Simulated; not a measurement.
**CHSi (doublet): r2SCAN, PBE0 over a scan of the distance Si1–C2, cc-pVDZ**

How well do these functionals follow the top wave-function level for CHSi (doublet) over a scan of the distance Si1–C2?

Program: an electronic-structure code, Gaussian basis. Level of theory: cc-pVDZ, all electrons in the functionals. These are calculated values, not measurements.

The runs, in order: r2SCAN, PBE0, at 1.356 Å; 1.536 Å; 1.683 Å; 1.888 Å; 2.046 Å; 2.320 Å; 2.663 Å; 3.058 Å; 3.680 Å; 4.548 Å; 5.842 Å.

26 further runs of the same task are left out: 6 for a known fault of the program, 3 for a mislabelled method, 12 that didn't finish, 5 set aside as unsound or not needed.

### 1 The geometry

The geometry derives from a PBE0/def2-TZVP stationary point (not a proven minimum). One bond is set to the value named and the two fragments are kept rigid.

3 atoms, charge 0, spin multiplicity 2.

Atoms are counted from 1 here; the program's logs count them from 0.

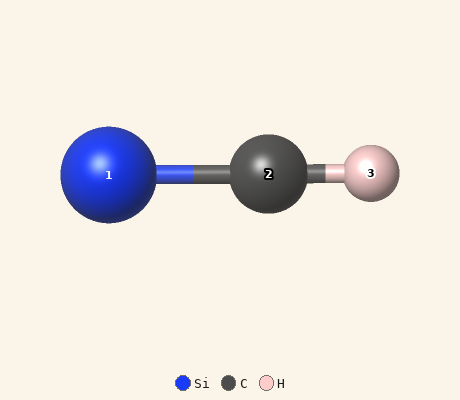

The structure; silicon blue, carbon dark grey, hydrogen pink; atoms are numbered from 1 in the order of the file.

No dispersion term is added.

The geometry shown and the zero of energy belong to the point 1.683 Å. The yardstick, UCCSDT(Q), and other wave-function levels (R restricted, U unrestricted, valence and pair active spaces) come from earlier runs.

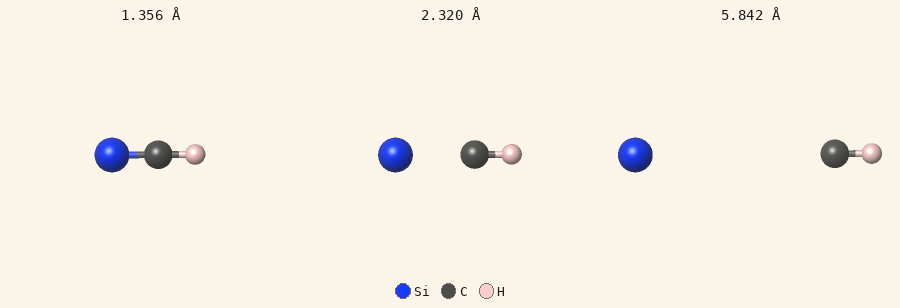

Three points of the scan; sticks are drawn by distance.

### 2 r2SCAN, 1.356 Å

Contents of in.yaml:

```yaml
crystal:
  periodic: [false, false, false]
  atoms:
    - {symbol: Si, position_ang: [0.000000, 0.000000, 1.263808]}
    - {symbol: C, position_ang: [0.000000, 0.000000, -0.092192]}
    - {symbol: H, position_ang: [0.000000, 0.000000, -1.171615]}
basis:
  gaussian: {orbitals: cc-pVDZ}
magnetization: {spin_polarized: true, initial_magnetization: 1}
hamiltonian: {xc: {name: r2SCAN}}
output: {forces: true}
```

On the command line:

```
$ dft run in.yaml --threads 1 --pin off --events-out ev --progress --plain --max-ram 2393MiB
```

The program printed (excerpt; [...] marks lines left out):

```text
Functional definition: r2SCAN
  name "r2SCAN"
  cite "Furness, Kaplan, Ning, Perdew & Sun, J. Phys. Chem. Lett. 11, 8208 (2020) doi:10.1021/acs.jpclett.0c02405"
  cite "Furness, Kaplan, Ning, Perdew & Sun, J. Phys. Chem. Lett. 11, 9248 (2020) doi:10.1021/acs.jpclett.0c03077"
  parent r2scan
[...]
362 factors; integrals over basis functions are off by at most 1.2e-3 eV
[...]
mean field -8921.43285945 eV, -327.8566104204 hartree, gradient 6.2e-6 eV, S^2 0.775057; 6 other end points of the search recorded, 0 dependent functions left out
[...]
reference -8921.43286726 eV, -327.8566107075 hartree; 11, 10 occupied and 26, 27 virtual orbitals, 362 factors
WARN: the results are in doubt because the forces break the atoms' symmetry
Total energy: -8921.43286726 eV, -327.8566107075 hartree
Atom 0 at     0.000000     0.000000     1.263808 Å, force     0.000000    -0.389839    28.486466 eV/Å
Atom 1 at     0.000000     0.000000    -0.092192 Å, force    -0.000000     0.879565   -28.287198 eV/Å
Atom 2 at     0.000000     0.000000    -1.171615 Å, force     0.000000    -0.489726    -0.199267 eV/Å
Dipole moment:     0.000000     0.093958    -0.156328 e Å
In doubt: the forces break the atoms' symmetry
```

It took 16 s on 1 thread of Arm Neoverse N1, shared host.

From the report: ⟨S²⟩ of the determinant 0.775 (pure doublet: 0.75). The program marks this result as in doubt; its last lines say why.

### 3 r2SCAN, 1.536 Å

Contents of in.yaml:

```yaml
crystal:
  periodic: [false, false, false]
  atoms:
    - {symbol: Si, position_ang: [0.000000, 0.000000, 1.383808]}
    - {symbol: C, position_ang: [0.000000, 0.000000, -0.152192]}
    - {symbol: H, position_ang: [0.000000, 0.000000, -1.231615]}
basis:
  gaussian: {orbitals: cc-pVDZ}
magnetization: {spin_polarized: true, initial_magnetization: 1}
hamiltonian: {xc: {name: r2SCAN}}
output: {forces: true}
```

Same command.

The program printed:

```text
Functional definition: r2SCAN
  name "r2SCAN"
  cite "Furness, Kaplan, Ning, Perdew & Sun, J. Phys. Chem. Lett. 11, 8208 (2020) doi:10.1021/acs.jpclett.0c02405"
  cite "Furness, Kaplan, Ning, Perdew & Sun, J. Phys. Chem. Lett. 11, 9248 (2020) doi:10.1021/acs.jpclett.0c03077"
  parent r2scan
  parameter k0 = 0.174
  parameter k1 = 0.065
  parameter a1 = 4.9479
  exchange = r2scan_x(k0 = k0, k1 = k1, a1 = a1)
  correlation = r2scan_c
362 factors; integrals over basis functions are off by at most 1.1e-3 eV
mean field evaluation 1: about -8908.3149 eV, gradient 5.0e1 eV
mean field evaluation 2: about -8828.3048 eV, gradient 9.1e1 eV
mean field evaluation 4: about -8921.4232 eV, gradient 1.9e1 eV
mean field evaluation 8: about -8924.6278 eV, gradient 1.3e-1 eV
mean field evaluation 16: about -8924.6267 eV, gradient 2.2e-4 eV
mean field evaluation 32: about -8923.6213 eV, gradient 1.5e-1 eV
mean field evaluation 64: about -8923.6660 eV, gradient 1.2e0 eV
mean field -8924.62666205 eV, -327.9739805011 hartree, gradient 2.5e-5 eV, S^2 0.756809; 6 other end points of the search recorded, 0 dependent functions left out
the calculation of the forces begins
reference -8924.62666993 eV, -327.9739807909 hartree; 11, 10 occupied and 26, 27 virtual orbitals, 362 factors
Total energy: -8924.62666993 eV, -327.9739807909 hartree
Atom 0 at     0.000000     0.000000     1.383808 Å, force     0.000000     0.000000     8.913429 eV/Å
Atom 1 at     0.000000     0.000000    -0.152192 Å, force    -0.000000    -0.000000    -8.554805 eV/Å
Atom 2 at     0.000000     0.000000    -1.231615 Å, force     0.000000     0.000000    -0.358624 eV/Å
Dipole moment:     0.000000     0.000000    -0.161361 e Å
```

It took 12 s on 1 thread of Arm Neoverse N1, shared host.

From the report: ⟨S²⟩ of the determinant 0.757 (pure doublet: 0.75).

### 4 r2SCAN, 1.683 Å

Contents of in.yaml:

```yaml
crystal:
  periodic: [false, false, false]
  atoms:
    - {symbol: Si, position_ang: [0.000000, 0.000000, 1.481442]}
    - {symbol: C, position_ang: [0.000000, 0.000000, -0.201009]}
    - {symbol: H, position_ang: [0.000000, 0.000000, -1.280432]}
basis:
  gaussian: {orbitals: cc-pVDZ}
magnetization: {spin_polarized: true, initial_magnetization: 1}
hamiltonian: {xc: {name: r2SCAN}}
output: {forces: true}
```

Launched as before.

The program printed:

```text
Functional definition: r2SCAN
  name "r2SCAN"
  cite "Furness, Kaplan, Ning, Perdew & Sun, J. Phys. Chem. Lett. 11, 8208 (2020) doi:10.1021/acs.jpclett.0c02405"
  cite "Furness, Kaplan, Ning, Perdew & Sun, J. Phys. Chem. Lett. 11, 9248 (2020) doi:10.1021/acs.jpclett.0c03077"
  parent r2scan
  parameter k0 = 0.174
  parameter k1 = 0.065
  parameter a1 = 4.9479
  exchange = r2scan_x(k0 = k0, k1 = k1, a1 = a1)
  correlation = r2scan_c
362 factors; integrals over basis functions are off by at most 9.4e-4 eV
mean field evaluation 1: about -8908.0164 eV, gradient 5.0e1 eV
mean field evaluation 2: about -8819.1778 eV, gradient 9.3e1 eV
mean field evaluation 4: about -8921.6766 eV, gradient 2.0e1 eV
mean field evaluation 8: about -8925.2770 eV, gradient 2.0e-1 eV
mean field evaluation 16: about -8925.2771 eV, gradient 1.3e-3 eV
mean field evaluation 32: about -8925.2736 eV, gradient 2.5e-1 eV
mean field -8925.27706052 eV, -327.9978822040 hartree, gradient 3.5e-5 eV, S^2 0.760454; 7 other end points of the search recorded, 0 dependent functions left out
the calculation of the forces begins
reference -8925.27706848 eV, -327.9978824966 hartree; 11, 10 occupied and 26, 27 virtual orbitals, 362 factors
Total energy: -8925.27706848 eV, -327.9978824966 hartree
Atom 0 at     0.000000     0.000000     1.481442 Å, force     0.000000    -0.000000     0.839223 eV/Å
Atom 1 at     0.000000     0.000000    -0.201009 Å, force    -0.000000     0.000000    -0.384886 eV/Å
Atom 2 at     0.000000     0.000000    -1.280432 Å, force     0.000000    -0.000000    -0.454338 eV/Å
Dipole moment:     0.000000     0.000000    -0.093990 e Å
```

Run time: 9 s. Hardware: 1 thread of Arm Neoverse N1, shared host.

From the report: ⟨S²⟩ of the determinant 0.760 (pure doublet: 0.75).

### 5 r2SCAN, 1.888 Å

Contents of in.yaml:

```yaml
crystal:
  periodic: [false, false, false]
  atoms:
    - {symbol: Si, position_ang: [0.000000, 0.000000, 1.618474]}
    - {symbol: C, position_ang: [0.000000, 0.000000, -0.269526]}
    - {symbol: H, position_ang: [0.000000, 0.000000, -1.348949]}
basis:
  gaussian: {orbitals: cc-pVDZ}
magnetization: {spin_polarized: true, initial_magnetization: 1}
hamiltonian: {xc: {name: r2SCAN}}
```

Launched as before.

The program printed (excerpt; [...] marks lines left out):

```text
Functional definition: r2SCAN
  name "r2SCAN"
  cite "Furness, Kaplan, Ning, Perdew & Sun, J. Phys. Chem. Lett. 11, 8208 (2020) doi:10.1021/acs.jpclett.0c02405"
  cite "Furness, Kaplan, Ning, Perdew & Sun, J. Phys. Chem. Lett. 11, 9248 (2020) doi:10.1021/acs.jpclett.0c03077"
  parent r2scan
[...]
362 factors; integrals over basis functions are off by at most 6.7e-4 eV
[...]
mean field -8924.84825913 eV, -327.9821240437 hartree, gradient 3.5e-6 eV, S^2 0.805770; 5 other end points of the search recorded, 0 dependent functions left out
reference -8924.84826714 eV, -327.9821243380 hartree; 11, 10 occupied and 26, 27 virtual orbitals, 362 factors
Total energy: -8924.84826714 eV, -327.9821243380 hartree
```

Wall time 5.5 s (1 thread of Arm Neoverse N1, shared host).

From the report: ⟨S²⟩ of the determinant 0.806 (pure doublet: 0.75).

From 1.683 Å: +41.4 kJ/mol.

### 6 r2SCAN, 2.046 Å

Contents of in.yaml:

```yaml
crystal:
  periodic: [false, false, false]
  atoms:
    - {symbol: Si, position_ang: [0.000000, 0.000000, 1.723808]}
    - {symbol: C, position_ang: [0.000000, 0.000000, -0.322192]}
    - {symbol: H, position_ang: [0.000000, 0.000000, -1.401615]}
basis:
  gaussian: {orbitals: cc-pVDZ}
magnetization: {spin_polarized: true, initial_magnetization: 1}
hamiltonian: {xc: {name: r2SCAN}}
```

Same command.

The program printed (excerpt; [...] marks lines left out):

```text
Functional definition: r2SCAN
  name "r2SCAN"
  cite "Furness, Kaplan, Ning, Perdew & Sun, J. Phys. Chem. Lett. 11, 8208 (2020) doi:10.1021/acs.jpclett.0c02405"
  cite "Furness, Kaplan, Ning, Perdew & Sun, J. Phys. Chem. Lett. 11, 9248 (2020) doi:10.1021/acs.jpclett.0c03077"
  parent r2scan
[...]
362 factors; integrals over basis functions are off by at most 8.2e-4 eV
[...]
mean field -8924.12014107 eV, -327.9553661983 hartree, gradient 6.2e-5 eV, S^2 1.078608; 5 other end points of the search recorded, 0 dependent functions left out
reference -8924.12014920 eV, -327.9553664973 hartree; 11, 10 occupied and 26, 27 virtual orbitals, 362 factors
Total energy: -8924.12014920 eV, -327.9553664973 hartree
```

Run time: 6 s. Hardware: 1 thread of Arm Neoverse N1, shared host.

From the report: ⟨S²⟩ of the determinant 1.079 (pure doublet: 0.75).

From 1.683 Å: +111.6 kJ/mol.

### 7 r2SCAN, 2.320 Å

Contents of in.yaml:

```yaml
crystal:
  periodic: [false, false, false]
  atoms:
    - {symbol: Si, position_ang: [0.000000, 0.000000, -1.906474]}
    - {symbol: C, position_ang: [0.000000, 0.000000, 0.413526]}
    - {symbol: H, position_ang: [0.000000, 0.000000, 1.492949]}
basis:
  gaussian: {orbitals: cc-pVDZ}
magnetization: {spin_polarized: true, initial_magnetization: 1}
hamiltonian: {xc: {name: r2SCAN}}
output: {forces: true}
```

Launched as before.

The program printed:

```text
Functional definition: r2SCAN
  name "r2SCAN"
  cite "Furness, Kaplan, Ning, Perdew & Sun, J. Phys. Chem. Lett. 11, 8208 (2020) doi:10.1021/acs.jpclett.0c02405"
  cite "Furness, Kaplan, Ning, Perdew & Sun, J. Phys. Chem. Lett. 11, 9248 (2020) doi:10.1021/acs.jpclett.0c03077"
  parent r2scan
  parameter k0 = 0.174
  parameter k1 = 0.065
  parameter a1 = 4.9479
  exchange = r2scan_x(k0 = k0, k1 = k1, a1 = a1)
  correlation = r2scan_c
362 factors; integrals over basis functions are off by at most 9.3e-4 eV
mean field evaluation 1: about -8909.7864 eV, gradient 3.9e1 eV
mean field evaluation 2: about -8793.5066 eV, gradient 8.3e1 eV
mean field evaluation 4: about -8921.0973 eV, gradient 1.3e1 eV
mean field evaluation 8: about -8922.8638 eV, gradient 4.6e-1 eV
mean field evaluation 16: about -8922.8654 eV, gradient 7.9e-4 eV
mean field evaluation 32: about -8922.6285 eV, gradient 2.4e-2 eV
mean field evaluation 64: about -8922.8660 eV, gradient 3.9e-2 eV
mean field evaluation 96: about -8922.5505 eV, gradient 3.5e0 eV
mean field -8922.86543004 eV, -327.9092564185 hartree, gradient 7.7e-5 eV, S^2 1.485167; 10 other end points of the search recorded, 0 dependent functions left out
the calculation of the forces begins
reference -8922.86543842 eV, -327.9092567265 hartree; 11, 10 occupied and 26, 27 virtual orbitals, 362 factors
Total energy: -8922.86543842 eV, -327.9092567265 hartree
Atom 0 at     0.000000     0.000000    -1.906474 Å, force    -0.000000    -0.000000     4.268470 eV/Å
Atom 1 at     0.000000     0.000000     0.413526 Å, force    -0.000000     0.000000    -5.139483 eV/Å
Atom 2 at     0.000000     0.000000     1.492949 Å, force     0.000000    -0.000000     0.871013 eV/Å
Dipole moment:     0.000000     0.000000    -0.122774 e Å
```

Run time: 13 s. Hardware: 1 thread of Arm Neoverse N1, shared host.

From the report: ⟨S²⟩ of the determinant 1.485 (pure doublet: 0.75). The determinant is far from a pure spin state, so its energy mixes those of several spin states (harmless only where they are near-degenerate, as at dissociation).

From 1.683 Å: +232.7 kJ/mol.

### 8 r2SCAN, 2.663 Å

Contents of in.yaml:

```yaml
crystal:
  periodic: [false, false, false]
  atoms:
    - {symbol: Si, position_ang: [0.000000, 0.000000, 2.135141]}
    - {symbol: C, position_ang: [0.000000, 0.000000, -0.527859]}
    - {symbol: H, position_ang: [0.000000, 0.000000, -1.607282]}
basis:
  gaussian: {orbitals: cc-pVDZ}
magnetization: {spin_polarized: true, initial_magnetization: 1}
hamiltonian: {xc: {name: r2SCAN}}
output: {forces: true}
```

Same command.

The program printed:

```text
Functional definition: r2SCAN
  name "r2SCAN"
  cite "Furness, Kaplan, Ning, Perdew & Sun, J. Phys. Chem. Lett. 11, 8208 (2020) doi:10.1021/acs.jpclett.0c02405"
  cite "Furness, Kaplan, Ning, Perdew & Sun, J. Phys. Chem. Lett. 11, 9248 (2020) doi:10.1021/acs.jpclett.0c03077"
  parent r2scan
  parameter k0 = 0.174
  parameter k1 = 0.065
  parameter a1 = 4.9479
  exchange = r2scan_x(k0 = k0, k1 = k1, a1 = a1)
  correlation = r2scan_c
362 factors; integrals over basis functions are off by at most 7.6e-4 eV
mean field evaluation 1: about -8901.9865 eV, gradient 4.2e1 eV
mean field evaluation 2: about -8766.9853 eV, gradient 8.0e1 eV
mean field evaluation 4: about -8915.6512 eV, gradient 2.5e1 eV
mean field evaluation 8: about -8920.0190 eV, gradient 1.2e1 eV
mean field evaluation 16: about -8921.5643 eV, gradient 2.8e-5 eV
mean field evaluation 32: about -8921.2986 eV, gradient 4.5e0 eV
mean field evaluation 64: about -8921.5643 eV, gradient 6.6e-3 eV
mean field evaluation 96: about -8919.1446 eV, gradient 4.1e0 eV
mean field -8921.56431438 eV, -327.8614413001 hartree, gradient 2.8e-5 eV, S^2 1.716127; 9 other end points of the search recorded, 0 dependent functions left out
the calculation of the forces begins
reference -8921.56432308 eV, -327.8614416197 hartree; 11, 10 occupied and 26, 27 virtual orbitals, 362 factors
Total energy: -8921.56432308 eV, -327.8614416197 hartree
Atom 0 at     0.000000     0.000000     2.135141 Å, force    -0.000000     0.000000    -3.299286 eV/Å
Atom 1 at     0.000000     0.000000    -0.527859 Å, force     0.000000    -0.000000     4.340542 eV/Å
Atom 2 at     0.000000     0.000000    -1.607282 Å, force    -0.000000     0.000000    -1.041256 eV/Å
Dipole moment:    -0.000000     0.000000     0.296711 e Å
```

It took 14 s on 1 thread of Arm Neoverse N1, shared host.

From the report: ⟨S²⟩ of the determinant 1.716 (pure doublet: 0.75). The determinant is far from a pure spin state, so its energy mixes those of several spin states (harmless only where they are near-degenerate, as at dissociation).

From 1.683 Å: +358.2 kJ/mol.

### 9 r2SCAN, 3.058 Å

Contents of in.yaml:

```yaml
crystal:
  periodic: [false, false, false]
  atoms:
    - {symbol: Si, position_ang: [0.000000, 0.000000, 2.398474]}
    - {symbol: C, position_ang: [0.000000, 0.000000, -0.659526]}
    - {symbol: H, position_ang: [0.000000, 0.000000, -1.738949]}
basis:
  gaussian: {orbitals: cc-pVDZ}
magnetization: {spin_polarized: true, initial_magnetization: 1}
hamiltonian: {xc: {name: r2SCAN}}
output: {forces: true}
```

The command is unchanged.

The program printed:

```text
Functional definition: r2SCAN
  name "r2SCAN"
  cite "Furness, Kaplan, Ning, Perdew & Sun, J. Phys. Chem. Lett. 11, 8208 (2020) doi:10.1021/acs.jpclett.0c02405"
  cite "Furness, Kaplan, Ning, Perdew & Sun, J. Phys. Chem. Lett. 11, 9248 (2020) doi:10.1021/acs.jpclett.0c03077"
  parent r2scan
  parameter k0 = 0.174
  parameter k1 = 0.065
  parameter a1 = 4.9479
  exchange = r2scan_x(k0 = k0, k1 = k1, a1 = a1)
  correlation = r2scan_c
362 factors; integrals over basis functions are off by at most 7.8e-4 eV
mean field evaluation 1: about -8895.1438 eV, gradient 4.4e1 eV
mean field evaluation 2: about -8741.2952 eV, gradient 9.4e1 eV
mean field evaluation 4: about -8904.2485 eV, gradient 3.2e1 eV
mean field evaluation 8: about -8919.6280 eV, gradient 1.9e0 eV
mean field evaluation 16: about -8920.2865 eV, gradient 3.3e0 eV
mean field evaluation 32: about -8919.5852 eV, gradient 4.6e0 eV
mean field evaluation 64: about -8920.1272 eV, gradient 8.1e-1 eV
mean field evaluation 96: about -8919.6891 eV, gradient 4.9e0 eV
mean field evaluation 128: about -8920.4839 eV, gradient 1.5e-1 eV
mean field evaluation 160: about -8910.5068 eV, gradient 2.1e1 eV
mean field evaluation 192: about -8919.2887 eV, gradient 2.8e0 eV
mean field -8920.48773292 eV, -327.8218776609 hartree, gradient 4.6e-6 eV, S^2 1.976318; 14 other end points of the search recorded, 0 dependent functions left out
the calculation of the forces begins
reference -8920.48774203 eV, -327.8218779958 hartree; 11, 10 occupied and 26, 27 virtual orbitals, 362 factors
Total energy: -8920.48774203 eV, -327.8218779958 hartree
Atom 0 at     0.000000     0.000000     2.398474 Å, force     0.000000     0.000000    -2.151535 eV/Å
Atom 1 at     0.000000     0.000000    -0.659526 Å, force    -0.000000     0.000000     3.260375 eV/Å
Atom 2 at     0.000000     0.000000    -1.738949 Å, force     0.000000    -0.000000    -1.108840 eV/Å
Dipole moment:    -0.000000     0.000000     0.440976 e Å
```

Run time: 34 s. Hardware: 1 thread of Arm Neoverse N1, shared host.

From the report: ⟨S²⟩ of the determinant 1.976 (pure doublet: 0.75). The determinant is far from a pure spin state, so its energy mixes those of several spin states (harmless only where they are near-degenerate, as at dissociation).

From 1.683 Å: +462.1 kJ/mol.

### 10 r2SCAN, 3.680 Å

Contents of in.yaml:

```yaml
crystal:
  periodic: [false, false, false]
  atoms:
    - {symbol: Si, position_ang: [0.000000, 0.000000, 2.813141]}
    - {symbol: C, position_ang: [0.000000, 0.000000, -0.866859]}
    - {symbol: H, position_ang: [0.000000, 0.000000, -1.946282]}
basis:
  gaussian: {orbitals: cc-pVDZ}
magnetization: {spin_polarized: true, initial_magnetization: 1}
hamiltonian: {xc: {name: r2SCAN}}
```

The command is unchanged.

The program printed (excerpt; [...] marks lines left out):

```text
Functional definition: r2SCAN
  name "r2SCAN"
  cite "Furness, Kaplan, Ning, Perdew & Sun, J. Phys. Chem. Lett. 11, 8208 (2020) doi:10.1021/acs.jpclett.0c02405"
  cite "Furness, Kaplan, Ning, Perdew & Sun, J. Phys. Chem. Lett. 11, 9248 (2020) doi:10.1021/acs.jpclett.0c03077"
  parent r2scan
[...]
362 factors; integrals over basis functions are off by at most 7.9e-4 eV
[...]
mean field -8919.82848254 eV, -327.7976506564 hartree, gradient 6.8e-6 eV, S^2 1.970021; 20 other end points of the search recorded, 0 dependent functions left out
reference -8919.82849192 eV, -327.7976510013 hartree; 11, 10 occupied and 26, 27 virtual orbitals, 362 factors
Total energy: -8919.82849192 eV, -327.7976510013 hartree
```

It took 44 s on 1 thread of Arm Neoverse N1, shared host.

From the report: ⟨S²⟩ of the determinant 1.970 (pure doublet: 0.75). The determinant is far from a pure spin state, so its energy mixes those of several spin states (harmless only where they are near-degenerate, as at dissociation).

From 1.683 Å: +525.7 kJ/mol.

(Part 1 of 3 ends here.)
